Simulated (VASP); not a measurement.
# Where the states of YB₆ lie

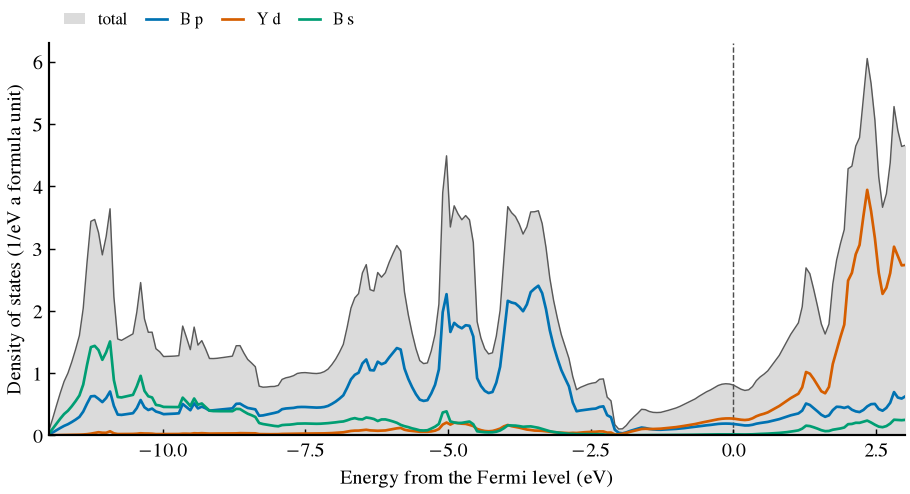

YB₆, cubic, space group Pm3̄m (No. 221); a = 4.091 Å. Computed with r²SCAN in VASP (8 × 8 × 8 k-points). The cell was relaxed with r²SCAN. Zero is the Fermi level.

At the Fermi level there are 0.81 states per eV and formula unit. Free of electron–phonon enhancement, the electronic heat capacity that goes with it has γ = 1.9 mJ/(mol K²). What lies between the atoms' spheres is in the total alone.

Cost of the run (VASP, SCF and DOS, r2SCAN, YB6, 7 atoms, k-mesh 8×8×8, cutoff 420 eV): 59 s of wall time on 4 MPI ranks of Intel Xeon Platinum 8488C (Sapphire Rapids), shared host.
